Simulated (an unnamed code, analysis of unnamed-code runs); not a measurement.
# Formation energy and levels of the substitutional impurity Ca_B in BN (F-43m), part 2 of 2

Charge states of Ca_B in BN (F-43m), set against the band edges. Model: a cell of 216 host atoms with 1 B taken out and 1 Ca put in.

unnamed code; place-levels on r2SCAN runs: charge-transition levels and formation energies with image-charge correction and potential alignment at the atomic sites.

So far: The starting structure; What was run first.

**3. Levels against the band edges, r2SCAN**

A charged cell interacts with its images and the background, and its potential has another zero than the host's. place-levels removes the first by a point-charge model, screened by the static dielectric constant since the ions have relaxed around the charge, and the second by comparing potentials at atoms far from the defect.

The host is a run of the defect-free crystal in the same cutoffs, grids and k-points, so that basis and sampling errors cancel in part in the differences. Its band edges come from a run of the primitive cell that searches the zone for them. Chemical potentials are energies per atom of B (alpha-rhombohedral (B12)) and Ca (fcc), run with the same functional and cutoff.

Input file levels.point.yaml:

```yaml
host:
  run: host.point.run
  levels_from: { run: edges.point.run }
states: [q0_M1.point.run, qm1.point.run]
geometry_from:
  q0_M1.point.run: q0_M1.relax_smeared.run
  qm1.point.run: qm1.relax_smeared.run
chemical_potentials:
  B:
    energy: -156.553983
    dataset: "<sha256 of the dataset>"
  Ca:
    energy: -1821.672321
    dataset: <sha256 of the dataset>
epsilon: 4.63
static_epsilon: 6.92
vertical:
  - { from: qm1.point.run, to: qm1.point_neutral.run }
```

Launch:

```bash
> dft place-levels levels.point.yaml -- --threads 12 --pin off --max-ram 56524MiB --backend cuda --max-vram 157GiB
```

The program printed:

```text
[... repeated set-up lines and file paths are left out, and long positions are rounded to six places ...]
(0/-1) 1.023 eV above the valence edge, 3.980 eV under the conduction edge
formation energy of charge 0: +11.292 eV with the Fermi level at the valence edge
formation energy of charge -1: +12.315 eV with the Fermi level at the valence edge
vertical -1 to 0: no energy, since no alignment is typed
  the change from vertical[0].from (qm1.point.run) to vertical[0].to (qm1.point_neutral.run): by its potential at epsilon 4.63 it stands at 0.500 0.500 0.667, with an rms radius of about 3.4 Å (2.0 2.0 2.0 Å across the planes of the cell's vectors); [...]
  edges by r2scan of host.levels_from (edges.point.run), its mesh sampled to repeats of 33.18 Å (the valence edge -0.004 eV and the conduction edge -0.001 eV from those of the host's own run), gap 5.003 eV; the host is sampled to repeats of 10.83 Å
  the defect's cells are sampled to repeats of 10.83 Å, like sampling
  charge 0: +0.015 eV for its dipole among its images, +0.000 omitted
  charge -1: -60393.9251 eV with its correction of +0.117 eV, at epsilon 6.92, aligned at sites: +0.1558 eV, mean over 93 atomic sites at or beyond 5.41 Å from the defect at [0.5000, 0.5000, 0.6667], with +0.000000 for the charge's moments and without [...]
  of states[0] (q0_M1.point.run): its only k-point is the zone centre, where a defect's energies can be off by tenths of an eV or more: see "From the zone centre to a mesh" in the quickstart; stability_check_not_made
  of states[1] (qm1.point.run): it parts from the run at its places by a charge that spreads by about 2 Å along one vector (1.9 Å or more is wide), by its potential at epsilon 4.63, taken for that of held ions (one typed too small widens it), where the cell [...]
  of vertical[0].from (qm1.point.run): its only k-point is the zone centre, where a defect's energies can be off by tenths of an eV or more: see "From the zone centre to a mesh" in the quickstart; [...]
  vertical[0].to (qm1.point_neutral.run): levels filled in part (TS 0.019 eV): its energy is of no whole electron's
  of vertical[0].to (qm1.point_neutral.run): its only k-point is the zone centre, where a defect's energies can be off by tenths of an eV or more: see "From the zone centre to a mesh" in the quickstart; stability_check_not_made
```

It took 0.64 s on 12 threads of Arm Neoverse V2, shared host.

Levels between the charges placed, in eV above the valence top:

|  | gap (eV) | (0/−1) |
| --- | --- | --- |
| r2SCAN | 5.00 | 1.02 |

Corrections by state:

| charge | moment (μB) | image terms and alignment (eV) | band filling (eV) | ε used | over the lowest of its charge, as the program ranks them, band filling apart (eV) |
| --- | --- | --- | --- | --- | --- |
| 0 | 1.0 | 0.015 | - | - | 0.000 |
| −1 | 0.0 | 0.117 | - | 6.92 | 0.000 |

The charged structures listed were also run neutral, and place-levels reads from each pair, by the potential or the spins, how wide the charge is by which they differ; that can be the carrier of either run.

| charge | rms radius (Å) | spread where it is widest against the cell (Å) | wide from (Å) | reading |
| --- | --- | --- | --- | --- |
| −1 | 3.4 | 1.97 | 1.88 | wide |

The neutral runs of these pairs need not share the spin of the lowest neutral state, and very wide values only mean spread over the cell.

From the program's caveats on the states, each cut to its opening words:

- charge 0 (1 μB), −1: its only k-point is the zone centre, where a defect's energies can be off by tenths of an eV or more
- charge 0 (1 μB): flagged: stability check not made
- charge −1: it parts from the run at its places by a charge that spreads by about 2 Å along one vector (1.9 Å or more is wide), by its potential at epsilon 4.63, taken for [...]

The host's formation energy from the elements is -1.320 eV per atom; it sets how far the chemical potentials can move.

Limit set by the element alone; other compounds of these elements are not counted. Chemical potentials from the elements' reference states: B 0.00 eV, N -2.64 eV, Ca 0.00 eV. Formation energy by charge state (B-rich; gap 5.00 eV):

| charge | at valence top (eV) | at conduction bottom (eV) | correction included (eV) |
| --- | --- | --- | --- |
| 0 | 11.29 | 11.29 | 0.01 |
| −1 | 12.31 | 7.31 | 0.12 |

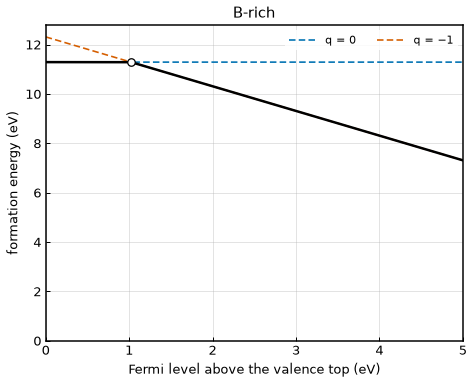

Formation energy against Fermi level; the thick line follows the lowest charge state and circles mark the transition levels.

Limit set by the element alone; other compounds of these elements are not counted. Chemical potentials from the elements' reference states: N 0.00 eV, B -2.64 eV, Ca 0.00 eV. Formation energies (N-rich), with the Fermi level at the valence top and at the conduction bottom (gap 5.00 eV):

| charge | at valence top (eV) | at conduction bottom (eV) | correction included (eV) |
| --- | --- | --- | --- |
| 0 | 8.65 | 8.65 | 0.01 |
| −1 | 9.67 | 4.67 | 0.12 |

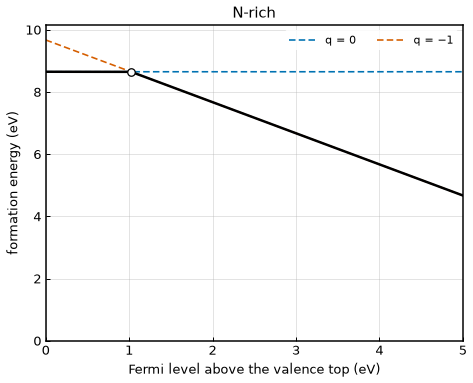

Formation energy against Fermi level; the thick line follows the lowest charge state and circles mark the transition levels.

**4. What came out**

```json
{
 "gap of the host": "5.00 eV (r2SCAN)",
 "level (0/minus 1)": "1.02 eV above the valence top",
 "lowest of the charges placed, just above the valence top (0.02 eV)": "0",
 "lowest of the charges placed, just below the conduction bottom (0.02 eV)": "−1",
 "lowest formation energy at mid-gap of the charges run, B-rich": "9.81 eV",
 "lowest formation energy at mid-gap of the charges run, N-rich": "7.17 eV"
}
```

**Reading.** Of the charges placed (−1 and 0), the lowest changes at 1.02 eV (0/−1) above the valence top, in a gap of 5.00 eV. Charges above 0 and below −1 were not placed, so these runs say nothing of levels that involve them. States placed: 0 at 1 μB; −1 at 0 μB. Other spin states or structures, where not listed, weren't placed. Ca is taken at its element; compounds, which aren't counted here, bound the chemical potentials and would shift these formation energies. Keep in mind: r2SCAN makes the gap too small and tends to spread out bound carriers; where a gas molecule sets a chemical potential or the host's formation energy, its binding is uncorrected.

[Logs are printed without paths, hosts, clocks, repeated set-up lines and the standing remarks that a program may print on its own settings, such as how far it seeks lower states.]

[Hosts, paths, dates, database ids (printed as entryN), source tags and the programs' standing remarks are cut or masked in the printed files.]

[Where a table of states has a column of steps, it counts the stored structures, which are thinned; the runs took as many ionic steps or more.]

[A defect's name tells the site on which it was built; relaxed atoms can leave that site.]

[For some hosts the program warned that the k-mesh of the response run may be too coarse for force constants and the static dielectric constant; such warnings are not shown here.]
